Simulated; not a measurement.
## Run report: BP6, geometry relaxation (part 1 of 2)

The run: geometry relaxation of BP6 (slab, 7 atoms in the cell). Method and program: DFT PBEsol, scalar-relativistic, plane waves, PAW, no spin polarisation.

The structure derives from an entry of the Crystallography Open Database. The input holds or restrains some coordinates. Forces given for the steps count only the free coordinates. It belongs to a series of runs on one base structure; here: B over the place (1/4, 2/4) of the surface cell, its height relaxed. Figures and captions count atoms from 1; the log counts them from 0 in places.

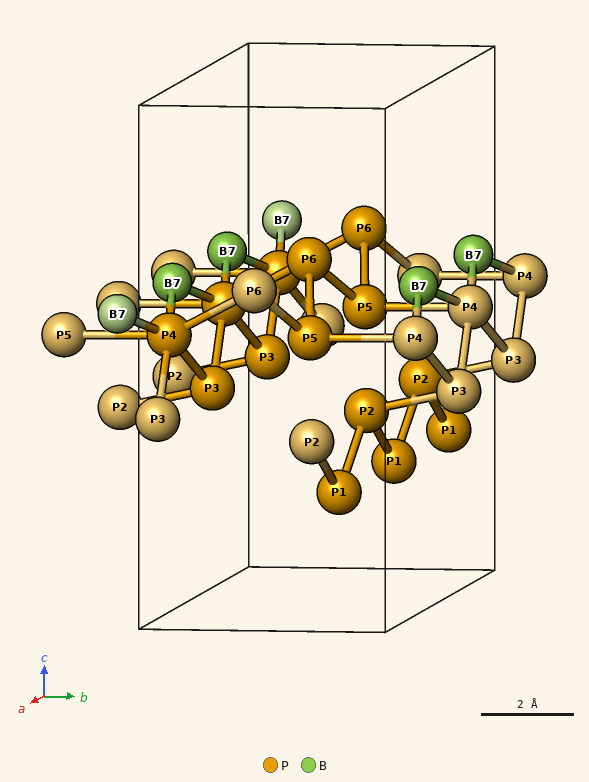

Fig. 1: The input geometry (ball-and-stick view of the 2 × 1 repeat of the cell, with the vacuum cut short, seen slightly off an axis; neighbours outside the cell are drawn fainter; atoms are numbered from 1 in the order of the input). An atom can appear more than once, as a periodic image.

### Key numbers

| quantity | value |
| --- | --- |
| outcome | converged under the restraints of the input |
| electrons treated | 33 |
| free energy | −4588.4986 eV |
| work function, top face | 4.99 eV |
| work function, bottom face | 5.52 eV |
| Fermi energy | −1.672 eV |
| gap on the k-point mesh | none (metallic) |
| final volume | 421.34 Å³ |
| work function (upper face) | 4.99 eV |
| largest force (length of the vector) at the end, held atoms and coordinates included | 1.814 eV/Å |
| hardware | 1 thread of Intel Xeon @ 2.50GHz (Skylake/Cascade Lake), 32 GiB of memory available, shared host |
| wall time | 1.8 min |
| peak memory | 0.7 GiB |

### Remarks

The program warns: the exchange-correlation potential is rough where the density is thin.

### The input
```yaml
crystal:
  lattice:
    - [3.3174142475, 0.0, 0.0]
    - [-1.6587071238, 5.1453560762, 0.0]
    - [0.0, 0.0, 24.68402887]
  atoms:
    - { symbol: P, position: [0.8947174912, 0.7894349824, 0.3443522143] }
    - { symbol: P, position: [0.3947174912, 0.7894349824, 0.4045877687] }
    - { symbol: P, position: [0.6052825088, 0.2105650176, 0.4293701976] }
    - { symbol: P, position: [0.0694122186, 0.1381482049, 0.4905487024] }
    - { symbol: P, position: [0.8300705687, 0.6578428178, 0.4827001852] }
    - { symbol: P, position: [0.2652412103, 0.527656661, 0.5376363345] }
    - { symbol: B, position: [0.5152412103, 1.027656661, 0.5222417649] }
basis:
  ecutwfc: 420
kpoints:
  mp_grid: { grid: [9, 6, 1] }
hamiltonian:
  xc: pbesol
scf:
  occupations: { method: gaussian, width: 0.1 }
output:
  forces: true
  eigenvalues: true
  write_density: true
  write_potential: true
  elf: true
  volumetric_format: npy
relax:
  adjacent_minimum: "off"
  f_tol: 0.02
  max_steps: 25
  constraints: [{ sites: [0, 1, 2, 3, 4, 5] }, { site: 6, fix: xy }]
efield:
  axis: 3
  dipole_correction: true
  ramp_width: 0.04
```

Launched with:
```bash
dft run input.yaml --threads 1 --pin off --max-ram 2560MiB --backend cpu --events-out ev --progress --plain --runs-dir out
```

### The program's output
```
Engine: dft, x86_64-unknown-linux-gnu
Pseudopotentials: kind: paw
Pseudopotential: P, paw, valence charge 5, recommended cutoff 420 eV (normal), P.paw
Pseudopotential: B, paw, valence charge 3, recommended cutoff 420 eV (normal), B.paw
Functional definition: PBEsol
  exchange = pbesol_x
  correlation = pbesol_c
Crystal: 7 atoms, lattice volume = 421.339 Å³
Basis set: ecut = 420 eV, 8199 PW (Γ), exchange–correlation on 48×80×360 points (8 copies of the dense FFT grid, shifted against one another)
Bands: 24, of which v1, the nominal top of the filled ones, is band 17 counted from 1 (16 counted from 0)
Symmetry: 1 space group operations
Space group: P1 (ITA 1), of the structure as read, at distance tolerance 7.5e-5 Å
k-points: 28 of 54 (time reversal used)
Non-local potential: P, projectors of the file, l = 0: 2, l = 1: 2, l = 2: 2
Non-local potential: B, projectors of the file, l = 0: 2, l = 1: 2, l = 2: 1
PAW form: soft (Blöchl's): semilocal exchange-correlation on the pseudo side does not see the compensation charge
PAW frozen core: P, regenerated for the run's functional, and the local potential with it (the file was generated under x = pbe(κ = 0.804, μ = 0.2195149727645171), c = pbe(β = 0.06672455060314922))
PAW frozen core: B, regenerated for the run's functional, and the local potential with it (the file was generated under x = pbe(κ = 0.804, μ = 0.2195149727645171), c = pbe(β = 0.06672455060314922))
PAW one-centre angular grid: P, 110 points (default); XC on 64 Gauss nodes
PAW one-centre angular grid: B, 110 points (default); XC on 64 Gauss nodes
Initial density: superposition of atomic densities (neutral atoms: chi_scale 0, normalization atom), corrected by the library's trained network
Initial wavefunctions: pseudopotential atomic-orbital guess
Functional: x = pbesol(κ = 0.804, μ = 0.12345679012345678), c = pbesol(β = 0.046)
SCF iter   1: F=—  HF=-4588.518540 eV  |F-HF|=—  |Δ(HF+E_count)|=         —  Δρ=3.76e-3  dr2=2.88e-1  ethr=1.77e-3  p=0.053 e·Å  D=2.27e-2 V/Å  ΔV_dip=-0.56 eV  dr2_dipole=4.78e-2  V_vac-E_F(+/−)=5.11/5.67 eV  ⟨swp⟩=10.9  Hψ=5370  notcnv=0
efield: sawtooth ramp at fractional position 0.9210 (placed from the atoms, in the widest stretch of the axis that holds none; the zero of the levels goes with the place), width 0.0400; the density the first Hamiltonian is built on has a dipole p = 0.053 e·Å; the dipole correction subtracts the counter field D = 2.27e-2 V/Å, which shifts the + side's vacuum level by -0.56 eV against the − side's; the planar-averaged density in the ramp window peaks in size at 2.0e-6 e/Å³
preconditioner: auto → LDOS  [metal: Δε(μ)=0.076 eV  Ē_g=8.804 eV  σ=0.100 eV  W_gap=0.38  n_scr=36 (ndim 8)  ℏωp=10.4 eV  f_vac=0.667  D(μ)=1.24/eV (n_scr^D=4)  β→1.0]
SCF iter   2: F=—  HF=-4588.545891 eV  |F-HF|=—  |Δ(HF+E_count)|=   2.74e-2  Δρ=3.58e-3  dr2=6.23e-1  ethr=8.73e-4  p=0.088 e·Å  D=3.77e-2 V/Å  ΔV_dip=-0.93 eV  dr2_dipole=1.34e-1  V_vac-E_F(+/−)=4.62/5.55 eV  ⟨swp⟩=3.4  Hψ=1417  notcnv=0  defer=48
SCF iter   3: F=—  HF=-4588.494806 eV  |F-HF|=—  |Δ(HF+E_count)|=   5.11e-2  Δρ=4.54e-4  dr2=3.10e-3  ethr=8.73e-4  p=0.048 e·Å  D=2.07e-2 V/Å  ΔV_dip=-0.51 eV  dr2_dipole=6.03e-4  V_vac-E_F(+/−)=5.02/5.53 eV  ⟨swp⟩=2.4  Hψ=925  notcnv=0  defer=48
SCF iter   4: F=—  HF=-4588.495338 eV  |F-HF|=—  |Δ(HF+E_count)|=   5.32e-4  Δρ=1.82e-4  dr2=3.57e-4  ethr=9.39e-6  p=0.051 e·Å  D=2.17e-2 V/Å  ΔV_dip=-0.54 eV  dr2_dipole=3.33e-5  V_vac-E_F(+/−)=4.99/5.53 eV  ⟨swp⟩=2.1  Hψ=1145  notcnv=0  defer=46
SCF iter   5: F=—  HF=-4588.495324 eV  |F-HF|=—  |Δ(HF+E_count)|=   1.44e-5  Δρ=6.92e-5  dr2=2.93e-5  ethr=1.08e-6  p=0.049 e·Å  D=2.12e-2 V/Å  ΔV_dip=-0.52 eV  dr2_dipole=4.26e-7  V_vac-E_F(+/−)=5.00/5.52 eV  ⟨swp⟩=2.0  Hψ=961  notcnv=0  defer=46
SCF iter   6: F=-4588.495339 eV  HF=-4588.495338 eV  |F-HF|=1.85e-6  |Δ(HF+E_count)|=   1.36e-5  Δρ=2.44e-5  dr2=4.14e-6  ethr=3.03e-8  p=0.049 e·Å  D=2.11e-2 V/Å  ΔV_dip=-0.52 eV  dr2_dipole=3.71e-8  V_vac-E_F(+/−)=5.00/5.52 eV  ⟨swp⟩=21.8  Hψ=8138  notcnv=0
SCF 1 converged in 6 iterations: F = -4588.495339 eV  dr2 = 4.14e-6
  Residual-converged pass: ⟨swp⟩=1.1  Hψ=787  notcnv=0  max |occ|·‖R‖ = 7.0e-9 eV (tolerance 1.0e-8 eV)  dr2=4.14e-6  dr2_onsite=1.60e-8  max |Δocc| = 6.1e-11
  greatest PAW one-centre occupation: 0.828 electrons in one spin orbital (limit 2), on the P atom at site 2 (counted from 0), in its partial waves of l = 0
relax step   1: F+E_penalty+E_count = -4588.49533948 eV  Δ(F+E_penalty+E_count) = +0.000e0 eV  max|allowed force component| = 1.354e-1 eV/Å  Δτ_max = 0.0000 Å  (6 SCF iters, dr2 threshold 1.00e-5 eV, accepted)
Initial density: handed on by an earlier stage of this run
Initial wavefunctions: those handed on with the density
iter 1 solved again at ethr=9.93e-7 eV; its pass at ethr=3.10e-3 eV (dr2=3.28e-4 eV) is discarded
SCF iter   1: F=—  HF=-4588.496465 eV  |F-HF|=—  |Δ(HF+E_count)|=         —  Δρ=2.06e-4  dr2=3.50e-4  ethr=9.93e-7  p=0.049 e·Å  D=2.11e-2 V/Å  ΔV_dip=-0.52 eV  dr2_dipole=1.24e-5  V_vac-E_F(+/−)=5.00/5.52 eV  ⟨swp⟩=2.2  Hψ=2358  notcnv=0  defer=3
efield: sawtooth ramp at fractional position 0.9210 (handed on by an earlier solve), width 0.0400; the density the first Hamiltonian is built on has a dipole p = 0.049 e·Å; the dipole correction subtracts the counter field D = 2.11e-2 V/Å, which shifts the + side's vacuum level by -0.52 eV against the − side's; the planar-averaged density in the ramp window peaks in size at 1.2e-7 e/Å³
preconditioner: auto → LDOS  [metal: Δε(μ)=0.087 eV  Ē_g=8.791 eV  σ=0.100 eV  W_gap=0.43  n_scr=36 (ndim 8)  ℏωp=10.4 eV  f_vac=0.663  D(μ)=1.55/eV (n_scr^D=6)  β→1.0]
SCF iter   2: F=—  HF=-4588.496444 eV  |F-HF|=—  |Δ(HF+E_count)|=   2.15e-5  Δρ=1.34e-4  dr2=2.31e-4  ethr=9.93e-7  p=0.050 e·Å  D=2.14e-2 V/Å  ΔV_dip=-0.53 eV  dr2_dipole=2.80e-7  V_vac-E_F(+/−)=4.99/5.52 eV  ⟨swp⟩=2.0  Hψ=1068  notcnv=0  defer=3
SCF iter   3: F=—  HF=-4588.496399 eV  |F-HF|=—  |Δ(HF+E_count)|=   4.43e-5  Δρ=2.89e-5  dr2=1.68e-5  ethr=7.00e-7  p=0.049 e·Å  D=2.10e-2 V/Å  ΔV_dip=-0.52 eV  dr2_dipole=1.87e-6  V_vac-E_F(+/−)=5.00/5.52 eV  ⟨swp⟩=2.0  Hψ=922  notcnv=0  defer=3
SCF iter   4: F=-4588.496396 eV  HF=-4588.496397 eV  |F-HF|=5.36e-7  |Δ(HF+E_count)|=   2.44e-6  Δρ=8.43e-6  dr2=9.26e-7  ethr=3.47e-9  p=0.049 e·Å  D=2.12e-2 V/Å  ΔV_dip=-0.52 eV  dr2_dipole=1.67e-7  V_vac-E_F(+/−)=4.99/5.52 eV  ⟨swp⟩=17.8  Hψ=7452  notcnv=0
SCF 2 converged in 4 iterations: F = -4588.496396 eV  dr2 = 9.26e-7
relax step   2: F+E_penalty+E_count = -4588.49639650 eV  Δ(F+E_penalty+E_count) = -1.057e-3 eV  max|allowed force component| = 1.115e-1 eV/Å  Δτ_max = 0.0085 Å  (4 SCF iters, dr2 threshold 1.15e-6 eV, accepted)
SCF iter   1: F=—  HF=-4588.500539 eV  |F-HF|=—  |Δ(HF+E_count)|=         —  Δρ=9.69e-4  dr2=7.79e-3  ethr=2.26e-4  p=0.049 e·Å  D=2.12e-2 V/Å  ΔV_dip=-0.52 eV  dr2_dipole=2.26e-4  V_vac-E_F(+/−)=5.01/5.53 eV  ⟨swp⟩=2.8  Hψ=1783  notcnv=0  defer=48
efield: sawtooth ramp at fractional position 0.9210 (handed on by an earlier solve), width 0.0400; the density the first Hamiltonian is built on has a dipole p = 0.049 e·Å; the dipole correction subtracts the counter field D = 2.12e-2 V/Å, which shifts the + side's vacuum level by -0.52 eV against the − side's; the planar-averaged density in the ramp window peaks in size at 1.0e-7 e/Å³
preconditioner: auto → LDOS  [metal: Δε(μ)=0.080 eV  Ē_g=8.815 eV  σ=0.100 eV  W_gap=0.40  n_scr=36 (ndim 8)  ℏωp=10.4 eV  f_vac=0.664  D(μ)=1.63/eV (n_scr^D=6)  β→1.0]
SCF iter   2: F=—  HF=-4588.499767 eV  |F-HF|=—  |Δ(HF+E_count)|=   7.71e-4  Δρ=6.44e-4  dr2=5.28e-3  ethr=2.36e-5  p=0.054 e·Å  D=2.31e-2 V/Å  ΔV_dip=-0.57 eV  dr2_dipole=1.34e-5  V_vac-E_F(+/−)=4.95/5.52 eV  ⟨swp⟩=2.4  Hψ=1494  notcnv=0  defer=46
SCF iter   3: F=—  HF=-4588.498688 eV  |F-HF|=—  |Δ(HF+E_count)|=   1.08e-3  Δρ=1.52e-4  dr2=5.77e-4  ethr=1.60e-5  p=0.049 e·Å  D=2.09e-2 V/Å  ΔV_dip=-0.52 eV  dr2_dipole=6.87e-5  V_vac-E_F(+/−)=5.00/5.52 eV  ⟨swp⟩=2.1  Hψ=955  notcnv=0  defer=46
SCF iter   4: F=—  HF=-4588.498590 eV  |F-HF|=—  |Δ(HF+E_count)|=   9.78e-5  Δρ=4.06e-5  dr2=2.11e-5  ethr=1.75e-6  p=0.050 e·Å  D=2.17e-2 V/Å  ΔV_dip=-0.53 eV  dr2_dipole=3.43e-6  V_vac-E_F(+/−)=4.99/5.52 eV  ⟨swp⟩=2.4  Hψ=1055  notcnv=0  defer=46
SCF iter   5: F=-4588.498593 eV  HF=-4588.498592 eV  |F-HF|=1.20e-6  |Δ(HF+E_count)|=   1.37e-6  Δρ=1.40e-5  dr2=6.81e-7  ethr=2.36e-9  p=0.050 e·Å  D=2.16e-2 V/Å  ΔV_dip=-0.53 eV  dr2_dipole=1.74e-8  V_vac-E_F(+/−)=4.99/5.52 eV  ⟨swp⟩=19.5  Hψ=7656  notcnv=0
SCF 3 converged in 5 iterations: F = -4588.498593 eV  dr2 = 6.81e-7
relax step   3: F+E_penalty+E_count = -4588.49859301 eV  Δ(F+E_penalty+E_count) = -2.197e-3 eV  max|allowed force component| = 6.614e-4 eV/Å  Δτ_max = 0.0394 Å  (5 SCF iters, dr2 threshold 7.77e-7 eV, accepted)
iter 1 solved again at ethr=2.06e-9 eV; its pass at ethr=3.10e-3 eV (dr2=6.81e-7 eV) is discarded
SCF iter   1: F=—  HF=-4588.498594 eV  |F-HF|=—  |Δ(HF+E_count)|=         —  Δρ=1.40e-5  dr2=6.81e-7  ethr=2.06e-9  p=0.050 e·Å  D=2.16e-2 V/Å  ΔV_dip=-0.53 eV  dr2_dipole=1.71e-8  V_vac-E_F(+/−)=4.99/5.52 eV  ⟨swp⟩=1.0  Hψ=2016  notcnv=0
efield: sawtooth ramp at fractional position 0.9210 (handed on by an earlier solve), width 0.0400; the density the first Hamiltonian is built on has a dipole p = 0.050 e·Å; the dipole correction subtracts the counter field D = 2.16e-2 V/Å, which shifts the + side's vacuum level by -0.53 eV against the − side's; the planar-averaged density in the ramp window peaks in size at 1.2e-7 e/Å³
preconditioner: auto → LDOS  [metal: Δε(μ)=0.080 eV  Ē_g=8.813 eV  σ=0.100 eV  W_gap=0.40  n_scr=36 (ndim 8)  ℏωp=10.4 eV  f_vac=0.664  D(μ)=1.55/eV (n_scr^D=6)  β→1.0]
SCF iter   2: F=—  HF=-4588.498593 eV  |F-HF|=—  |Δ(HF+E_count)|=   5.86e-7  Δρ=7.31e-6  dr2=1.12e-6  ethr=2.06e-9  p=0.050 e·Å  D=2.16e-2 V/Å  ΔV_dip=-0.53 eV  dr2_dipole=1.04e-7  V_vac-E_F(+/−)=4.99/5.52 eV  ⟨swp⟩=2.0  Hψ=1015  notcnv=0
SCF iter   3: F=—  HF=-4588.498593 eV  |F-HF|=—  |Δ(HF+E_count)|=   1.14e-7  Δρ=2.40e-6  dr2=1.77e-7  ethr=2.06e-9  p=0.050 e·Å  D=2.16e-2 V/Å  ΔV_dip=-0.53 eV  dr2_dipole=2.55e-8  V_vac-E_F(+/−)=4.99/5.52 eV  ⟨swp⟩=2.0  Hψ=963  notcnv=0
SCF iter   4: F=-4588.498593 eV  HF=-4588.498593 eV  |F-HF|=4.12e-9  |Δ(HF+E_count)|=   2.77e-9  Δρ=1.07e-6  dr2=1.32e-8  ethr=3.03e-10  p=0.050 e·Å  D=2.16e-2 V/Å  ΔV_dip=-0.53 eV  dr2_dipole=1.65e-10  V_vac-E_F(+/−)=4.99/5.52 eV  ⟨swp⟩=11.8  Hψ=5269  notcnv=0
SCF 4 converged in 4 iterations: F = -4588.498593 eV  dr2 = 1.32e-8
relax step   4: F+E_penalty+E_count = -4588.49859329 eV  Δ(F+E_penalty+E_count) = -2.757e-7 eV  max|allowed force component| = 6.372e-4 eV/Å  Δτ_max = 0.0000 Å  (4 SCF iters, accepted)
```

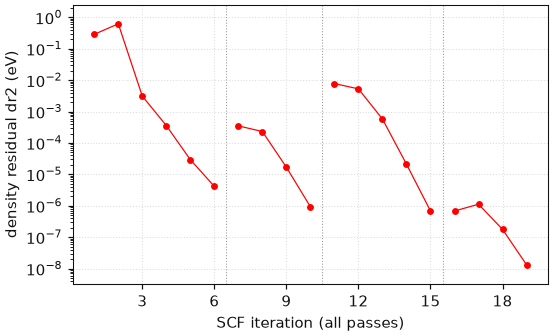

Fig. 2: Convergence of the self-consistent field: density residual dr2 against the SCF iteration. The dotted lines part the SCF passes of the relaxation: geometry steps, rejected trials and re-solves on a re-selected basis. The passes take 6, 4, 5 and 4 iterations.
